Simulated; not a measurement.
**Band-structure calculation of Ti5Te4**

The run: band-structure calculation of Ti5Te4 (I4/m, 9 atoms in the cell). Method and program: DFT PBE, scalar-relativistic, plane waves, PAW, no spin polarisation.

The structure derives from an entry of the Crystallography Open Database. Figures and captions count atoms from 1; the log counts them from 0 in places.

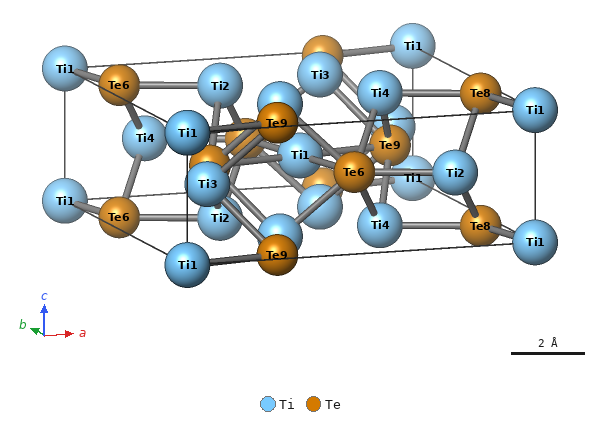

Figure 1. The input geometry (ball-and-stick view of the cell 2 times as large as that of the calculation, set on its symmetry axes, seen slightly off an axis; atoms are numbered from 1 in the order of the input).

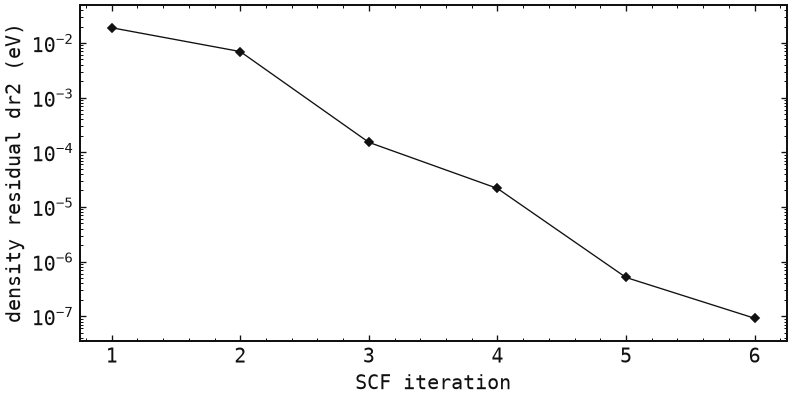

Figure 2. Convergence of the self-consistent field: density residual dr2 against the SCF iteration. The residual falls at every step.

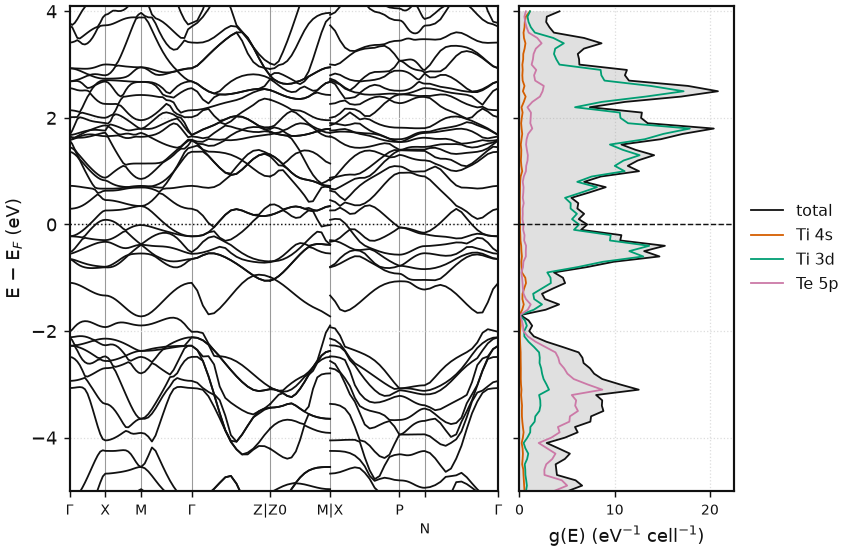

Figure 3. Band structure along Γ–X–M–Γ–Z|Z0–M|X–P–N–Γ and density of states (projected on Löwdin-orthogonalised atomic shells), with energies from the Fermi level. Bands cross the Fermi level: a metal at this level of theory.

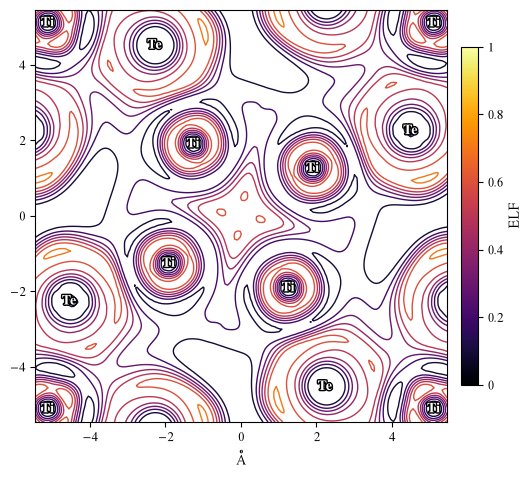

Figure 4. ELF on the (001) plane of the conventional cell. Atoms in the plane: Ti and Te. Ti–Te (2.80 Å): the ELF is about 0.50 at the midpoint; no shared pair; the contact is polar. Ti–Te (2.92 Å): the ELF is about 0.40 at the midpoint (a polar contact without a shared pair, in a metal). The strong features right at Ti lie inside the PAW spheres (semicore, d or f shells) and say nothing about bonding. The fields are those of the smooth PAW valence density.

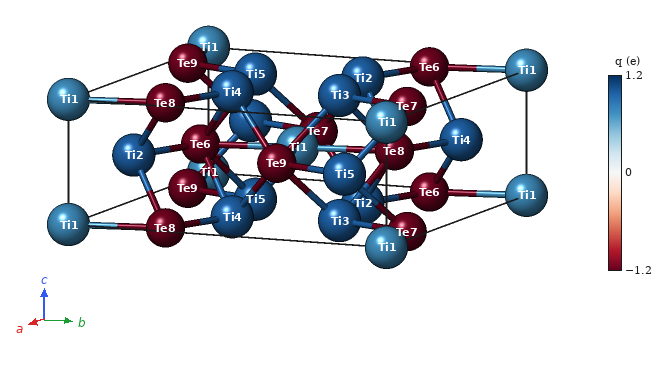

Figure 5. Bader charges, as the colour of each atom (ball-and-stick view of the cell 2 times as large as that of the calculation, set on its symmetry axes, seen slightly off an axis; atoms are numbered from 1 in the order of the input). By element: Ti +0.72 to +0.97 and Te −1.15 e.

The input that produced these results follows, with the program's output.

### Input file
```yaml
crystal:
  lattice:
    - [-5.1136497493, 5.1136497493, 1.8670576214]
    - [5.1136497493, -5.1136497493, 1.8670576214]
    - [5.1136497493, 5.1136497493, -1.8670576214]
  atoms:
    - { symbol: Ti, position: [0.0, 0.0, 0.0] }
    - { symbol: Ti, position: [0.3768144462, 0.3135235642, 0.6903380104] }
    - { symbol: Ti, position: [0.3135235642, 0.6231855538, 0.936709118] }
    - { symbol: Ti, position: [0.6231855538, 0.6864764358, 0.3096619896] }
    - { symbol: Ti, position: [0.6864764358, 0.3768144462, 0.063290882] }
    - { symbol: Te, position: [0.2793045551, 0.0579565214, 0.3372610765] }
    - { symbol: Te, position: [0.0579565214, 0.7206954449, 0.7786519662] }
    - { symbol: Te, position: [0.7206954449, 0.9420434786, 0.6627389235] }
    - { symbol: Te, position: [0.9420434786, 0.2793045551, 0.2213480338] }
basis:
  ecutwfc: 420
kpoints:
  mp_grid: { grid: [10, 10, 10] }
  band_path:
    path:
      - [[0.0, 0.0, 0.0], [-0.5, 0.5, 0.0], [-0.5, 0.5, 0.5], [0.0, 0.0, 0.0], [-0.28332679, -0.28332679, 0.28332679]]
      - [[-0.71667321, 0.28332679, 0.71667321], [-0.5, 0.5, 0.5]]
      - [[-0.5, 0.5, 0.0], [-0.75, 0.25, 0.25], [-0.5, 0.0, 0.5], [0.0, 0.0, 0.0]]
    npoints: 14
hamiltonian:
  xc: pbe
scf:
  occupations: { method: gaussian, width: 0.1 }
  n_extra_bands: 22
output:
  forces: true
  stress: true
  eigenvalues: true
  populations: true
  dos: { projected: true, de: 0.02, nscf_kmesh: { grid: [15, 15, 15] } }
  bader: true
  write_density: true
  write_potential: true
  elf: true
  volumetric_format: npy
```

Command:
```bash
dft run input.yaml --threads 8 --pin off --max-ram 22528MiB --backend cpu --events-out ev --progress --plain --runs-dir out
```

### What the program printed
```
basis.fft_grid_basis auto: the FFT boxes are laid along the combinations [[1, 1, 0], [0, 1, 0], [0, 0, 1]] of the cell's own vectors, 3.734, 7.469 and 7.469 Å long. The dense box has 25×50×50 points. Along the cell's own vectors, as sized, it would have 50×50×50, 2.00 times as many. Of the 8 symmetry operations that the crystal satisfies within crystal.symmetry.tolerance (time reversal apart; of a slab, those that keep its plane) the dense box along the cell's own vectors carries 8, and the one as laid loses 6 of those. basis.fft_grid_basis: typed keeps the cell's own vectors: state it where this run's energies or levels are differenced outside the engine with another run's, or held beside a run that keeps those vectors. Those combinations have planes normal to reciprocal vector 3, as the cell's own vectors have. Each planar average written beside output.write_density, output.write_potential has a row for each plane of the box: 50. The volumetric files lie along those combinations, not along the cell's own vectors: a cube or XSF file states them, and fields.json those of NumPy files.
scf.n_extra_bands = 22 over 62 filled bands (N_el = 124.0): the run solves 84 bands
Engine: dft, x86_64-unknown-linux-gnu
Pseudopotentials: kind: paw
Pseudopotential: Ti, paw, valence charge 12, recommended cutoff 420 eV (normal), Ti.paw
Pseudopotential: Te, paw, valence charge 16, recommended cutoff 420 eV (normal), Te.paw
Functional definition: PBE
  parameter kappa = 0.804
  parameter beta = 0.06672455060314922
  exchange = pbe_x(kappa = kappa, mu = beta*pi^2/3)
  correlation = pbe_c(beta = beta)
Crystal: 9 atoms, lattice volume = 195.290 Å³
Basis set: ecut = 420 eV, 3855 PW (Γ), FFT grids on a1+a2, a2, a3, exchange–correlation on 50×100×100 points (8 copies of the dense FFT grid, shifted against one another)
Bands: 84, of which v1, the nominal top of the filled ones, is band 62 counted from 1 (61 counted from 0)
Symmetry: 8 space group operations
Space group: I4/m (ITA 87), of the structure as read, at distance tolerance 5.8e-5 Å
k-points: 144 of 1000
Non-local potential: Ti, projectors of the file, l = 0: 3, l = 1: 2, l = 2: 3, l = 3: 1
Non-local potential: Te, projectors of the file, l = 0: 2, l = 1: 2, l = 2: 2, l = 3: 2
PAW form: soft (Blöchl's): semilocal exchange-correlation on the pseudo side does not see the compensation charge
PAW one-centre angular grid: Ti, 590 points (default); XC on 64 Gauss nodes
PAW one-centre angular grid: Te, 590 points (default); XC on 64 Gauss nodes
Initial density: superposition of atomic densities (neutral atoms: chi_scale 0, normalization atom), corrected by the library's trained network
Initial wavefunctions: pseudopotential atomic-orbital guess
Functional: x = pbe(κ = 0.804, μ = 0.2195149727645171), c = pbe(β = 0.06672455060314922)
SCF iter   1: F=—  HF=-40424.383275 eV  |F-HF|=—  |Δ(HF+E_count)|=         —  Δρ=3.51e-3  dr2=1.90e-2  ethr=1.77e-3  ⟨swp⟩=6.1  Hψ=48041  notcnv=0  defer=9
preconditioner: auto → LDOS  [metal: Δε(μ)=0.001 eV  Ē_g=6.644 eV  σ=0.100 eV  W_gap=0.00  n_scr=56 (ndim 8)  ℏωp=17.6 eV  f_vac=0.021  D(μ)=6.74/eV (n_scr^D=56)  β→1.0]
SCF iter   2: F=—  HF=-40424.381011 eV  |F-HF|=—  |Δ(HF+E_count)|=   2.26e-3  Δρ=1.73e-3  dr2=6.97e-3  ethr=1.53e-5  ⟨swp⟩=2.0  Hψ=22342  notcnv=0  defer=19
SCF iter   3: F=—  HF=-40424.379819 eV  |F-HF|=—  |Δ(HF+E_count)|=   1.19e-3  Δρ=2.70e-4  dr2=1.52e-4  ethr=5.62e-6  ⟨swp⟩=2.0  Hψ=18338  notcnv=0  defer=19
SCF iter   4: F=—  HF=-40424.379829 eV  |F-HF|=—  |Δ(HF+E_count)|=   1.01e-5  Δρ=9.92e-5  dr2=2.18e-5  ethr=1.23e-7  ⟨swp⟩=3.0  Hψ=18943  notcnv=0  defer=19
SCF iter   5: F=—  HF=-40424.379753 eV  |F-HF|=—  |Δ(HF+E_count)|=   7.53e-5  Δρ=1.79e-5  dr2=5.12e-7  ethr=1.76e-8  ⟨swp⟩=2.9  Hψ=18706  notcnv=0  defer=19
SCF iter   6: F=-40424.379754 eV  HF=-40424.379754 eV  |F-HF|=6.32e-8  |Δ(HF+E_count)|=   7.89e-8  Δρ=6.33e-6  dr2=9.18e-8  ethr=8.06e-11  ⟨swp⟩=13.8  Hψ=83100  notcnv=0
SCF 1 converged in 6 iterations: F = -40424.379754 eV  dr2 = 9.18e-8
  greatest PAW one-centre occupation: 0.999 electrons in one spin orbital (limit 2), on the Ti atom at site 0 (counted from 0), in its partial waves of l = 0
NSCF: frozen V_eff on 115 k-points
NSCF: frozen V_eff on 456 k-points
SCF converged after 6 iterations
Free energy (F): -40424.379754 eV
Harris-Foulkes:  -40424.379754 eV  (|F-HF|=6.32e-8)
Internal energy: -40424.345722 eV  (E = F + TS)
E sigma→0 (E₀):  -40424.362738 eV
Entropy (-TS):   -0.034031 eV (-3.781 meV/atom)
Fermi energy:    12.849138 eV
--- Per-component energies (eV) ---
  E_band       = -1658.704317
  E_kinetic    = 2092.745440
  E_local      = -9123.356699  (includes V_loc(G=0)·N_el)
  E_nonlocal   = -1193.227783
  E_hartree    = 4990.497994
  E_xc         = -988.850554
  E_vxc        = -1032.702221  (∫ρ·V_xc dr)
  E_paw        = -23893.423298  (= ΣΔE_a)
  E_vpaw       = -2383.161740  (= ΣTr[D̂ρ^β])
  E_aug_tail   = -0.000106  (compensation charges beyond the density's cutoff)
  E_ewald      = -12308.730717
  E_smearing   = -0.034031  (= −TS)
  E_closure    = -0.000000  (closes the sum)
  Σ components = -40424.379754   (vs F -40424.379754, Δ=0.00e0)
--- Forces (eV/Å), atoms counted from 1 ---
  atom   1  Ti     0.00000000     0.00000000     0.00000000
  atom   2  Ti    -0.00028035     0.00201965     0.00000000
  atom   3  Ti    -0.00201965    -0.00028035     0.00000000
  atom   4  Ti     0.00028035    -0.00201965     0.00000000
  atom   5  Ti     0.00201965     0.00028035     0.00000000
  atom   6  Te     0.00339213     0.00326712     0.00000000
  atom   7  Te    -0.00326712     0.00339213     0.00000000
  atom   8  Te    -0.00339213    -0.00326712     0.00000000
  atom   9  Te     0.00326712    -0.00339213     0.00000000
  max |Σ_I F_I| component: 2.17e-18 eV/Å
--- Stress (GPa, compression-positive) ---
       -0.018811       0.000000       0.000000
       -0.000000      -0.018811       0.000000
        0.000000       0.000000      -0.016506
  P = ⅓ Tr σ = -0.0180 GPa (-0.180 kbar)
--- Band table (eV; the first three rows and the last of 144) ---
  k-point 0: bands = ["-44.1560", "-44.1429", "-44.1429", "-44.1420", "-43.6785", "-24.4457", "-24.4432", "-24.4432", "-24.4412", "-24.4392", "-24.4383", "-24.4373", "-24.4373", "-24.4372", "-24.4355", "-24.4355", "-24.4350", "-24.4346", "-24.4346", "-24.4336", "-24.4330", "-24.4171", "-24.4152", "-24.4152", "-24.4144", "-20.5756", "-20.5363", "-20.5363", "-20.4952", "-20.4804", "-20.4710", "-20.4710", "-20.4478", "-20.3559", "-20.3311", "-20.3311", "-20.2885", "-19.9677", "-19.9677", "-19.8581", "-0.3100", "0.7690", "0.7690", "1.2963", "6.6455", "7.0977", "7.6631", "7.6631", "9.7799", "9.9140", "10.3638", "10.5742", "10.5742", "10.7329", "10.7329", "10.8355", "11.7541", "12.2004", "12.2004", "12.2979", "12.3298", "12.6275", "12.6275", "13.1442", "13.5739", "14.2129", "14.2992", "14.4269", "14.4385", "14.4385", "14.5019", "14.5281", "14.5281", "14.8618", "14.9931", "15.4069", "15.5354", "15.5354", "15.7801", "15.7801", "16.2627", "16.5617", "16.6292", "16.9572"]
  k-point 1: bands = ["-44.1558", "-44.1438", "-44.1429", "-44.1412", "-43.6785", "-24.4457", "-24.4433", "-24.4431", "-24.4412", "-24.4394", "-24.4386", "-24.4373", "-24.4371", "-24.4371", "-24.4357", "-24.4354", "-24.4351", "-24.4346", "-24.4345", "-24.4333", "-24.4329", "-24.4171", "-24.4153", "-24.4151", "-24.4143", "-20.5754", "-20.5373", "-20.5361", "-20.4946", "-20.4821", "-20.4710", "-20.4690", "-20.4480", "-20.3558", "-20.3329", "-20.3310", "-20.2863", "-19.9682", "-19.9677", "-19.8582", "-0.2901", "0.7309", "0.7808", "1.2885", "6.6689", "7.1270", "7.6215", "7.7484", "9.7930", "9.9272", "10.2895", "10.5053", "10.5566", "10.5850", "10.7485", "10.9683", "11.7289", "12.1146", "12.1690", "12.3398", "12.4443", "12.6201", "12.6629", "13.1616", "13.5647", "14.1329", "14.1773", "14.2031", "14.4775", "14.4777", "14.4983", "14.5538", "14.8052", "14.8652", "14.9746", "15.3741", "15.5428", "15.5615", "15.7558", "15.7766", "16.3029", "16.3679", "16.6857", "17.0000"]
  k-point 2: bands = ["-44.1554", "-44.1451", "-44.1429", "-44.1404", "-43.6785", "-24.4458", "-24.4434", "-24.4429", "-24.4412", "-24.4399", "-24.4392", "-24.4373", "-24.4370", "-24.4369", "-24.4359", "-24.4353", "-24.4351", "-24.4345", "-24.4343", "-24.4328", "-24.4325", "-24.4171", "-24.4155", "-24.4150", "-24.4141", "-20.5748", "-20.5398", "-20.5355", "-20.4933", "-20.4852", "-20.4711", "-20.4652", "-20.4487", "-20.3557", "-20.3371", "-20.3308", "-20.2813", "-19.9694", "-19.9677", "-19.8582", "-0.2313", "0.6274", "0.8149", "1.2621", "6.7170", "7.2588", "7.5114", "7.9661", "9.7760", "9.9661", "10.0482", "10.2819", "10.5060", "10.6148", "10.7501", "11.0335", "11.6673", "12.0489", "12.1218", "12.3984", "12.6012", "12.6113", "12.7550", "13.2195", "13.5447", "13.8979", "13.9851", "14.0482", "14.4819", "14.5253", "14.5695", "14.5942", "14.8412", "14.9393", "15.1079", "15.3643", "15.4685", "15.6118", "15.7007", "15.7713", "16.2272", "16.3965", "16.9068", "17.1826"]
  k-point 143: bands = ["-44.1510", "-44.1478", "-44.1478", "-44.1372", "-43.6785", "-24.4445", "-24.4445", "-24.4439", "-24.4407", "-24.4405", "-24.4403", "-24.4400", "-24.4400", "-24.4359", "-24.4358", "-24.4358", "-24.4340", "-24.4334", "-24.4319", "-24.4319", "-24.4310", "-24.4169", "-24.4161", "-24.4161", "-24.4128", "-20.5695", "-20.5442", "-20.5442", "-20.4972", "-20.4865", "-20.4608", "-20.4559", "-20.4559", "-20.3536", "-20.3536", "-20.3304", "-20.2584", "-19.9726", "-19.9726", "-19.8586", "0.4709", "0.4709", "0.4830", "0.7732", "7.5769", "7.8818", "8.2995", "8.2995", "8.9381", "9.2031", "9.2031", "10.0551", "10.3649", "10.4763", "10.4763", "10.9544", "11.1244", "12.3053", "12.4677", "12.4677", "12.4765", "12.8389", "13.1946", "13.1946", "13.5460", "13.5460", "13.5727", "13.7032", "13.9931", "14.4929", "14.5678", "14.6444", "14.6444", "14.8049", "15.2792", "15.5250", "15.5250", "15.7987", "15.7987", "16.7333", "16.8203", "17.2204", "17.2204", "17.8093"]
--- Löwdin populations: 9 sites ---
  site symbol       q [e]
     0     Ti     11.7462
     1     Ti     11.7149
     2     Ti     11.7149
     3     Ti     11.7149
     4     Ti     11.7149
     5     Te     16.1123
     6     Te     16.1123
     7     Te     16.1123
     8     Te     16.1123
  spilling = 0.007622 (of n_electrons = 124.000000)
--- Bader charges: 9 sites ---
  site symbol  charge [e]  shift [e]
     0     Ti      0.7238     0.0015
     1     Ti      0.9731     0.0025
     2     Ti      0.9731     0.0025
     3     Ti      0.9731     0.0025
     4     Ti      0.9731     0.0025
     5     Te     -1.1541     0.0029
     6     Te     -1.1540     0.0029
     7     Te     -1.1540     0.0029
     8     Te     -1.1541     0.0029
  estimated error of the sums over rays = 6.9e-4 e
```

### File bader_charges.tsv
```
# site	symbol	x_ang	y_ang	z_ang	partial_charge_e	electrons	volume_ang3	relative_density_drop	shared_charge_e	partial_wave_shift_e
# quadrature_error_electrons = 6.9e-4
0	Ti	0.0000	0.0000	0.0000	0.72381	21.27619	13.76	-	0.72381	0.00155
1	Ti	3.2065	3.8538	0.0000	0.97310	21.02690	13.08	-	0.97310	0.00250
2	Ti	6.3735	3.2065	0.0000	0.97309	21.02691	13.08	-	0.97309	0.00250
3	Ti	1.9072	1.2599	1.8671	0.97308	21.02692	13.08	-	0.97308	0.00250
4	Ti	-1.2599	1.9072	1.8671	0.97310	21.02690	13.08	-	0.97310	0.00250
5	Te	0.5927	2.8565	0.0000	-1.15405	53.15405	32.30	-	-1.15405	0.00289
6	Te	7.3708	0.5927	0.0000	-1.15403	53.15403	32.30	-	-1.15403	0.00289
7	Te	4.5209	2.2571	1.8671	-1.15404	53.15404	32.30	-	-1.15404	0.00289
8	Te	-2.2571	4.5209	1.8671	-1.15405	53.15405	32.30	-	-1.15405	0.00289
```

### File populations.tsv
```
# site	symbol	l	j	q
# orbitals = lowdin
# n_electrons = 124.000000
# spilling = 0.007622
0	Ti	0_3S	-	1.938624
0	Ti	0_4S	-	0.710685
0	Ti	1_3P	-	5.992689
0	Ti	2_3D	-	3.104241
1	Ti	0_3S	-	1.951322
1	Ti	0_4S	-	0.621630
1	Ti	1_3P	-	5.994916
1	Ti	2_3D	-	3.147013
2	Ti	0_3S	-	1.951322
2	Ti	0_4S	-	0.621630
2	Ti	1_3P	-	5.994916
2	Ti	2_3D	-	3.147013
3	Ti	0_3S	-	1.951322
3	Ti	0_4S	-	0.621630
3	Ti	1_3P	-	5.994916
3	Ti	2_3D	-	3.147013
4	Ti	0_3S	-	1.951322
4	Ti	0_4S	-	0.621630
4	Ti	1_3P	-	5.994916
4	Ti	2_3D	-	3.147013
5	Te	0_5S	-	1.740539
5	Te	1_5P	-	4.374830
5	Te	2_4D	-	9.996925
6	Te	0_5S	-	1.740539
6	Te	1_5P	-	4.374830
6	Te	2_4D	-	9.996925
7	Te	0_5S	-	1.740539
7	Te	1_5P	-	4.374830
7	Te	2_4D	-	9.996925
8	Te	0_5S	-	1.740539
8	Te	1_5P	-	4.374830
8	Te	2_4D	-	9.996925
```

### Summary

- outcome: converged
- space group (tolerance 0.01 Å): I4/m (87)
- electrons treated: 124
- free energy: −40424.3798 eV
- Fermi energy: 12.849 eV
- gap on the k-point mesh: none (metallic)
- pressure: −0.02 GPa
- largest force (length of the vector): 0.005 eV/Å
- hardware: 8 threads of an x86-64 CPU, shared host
- wall time: 3.2 min (CPU time 17 min)
- peak memory: 4.1 GiB
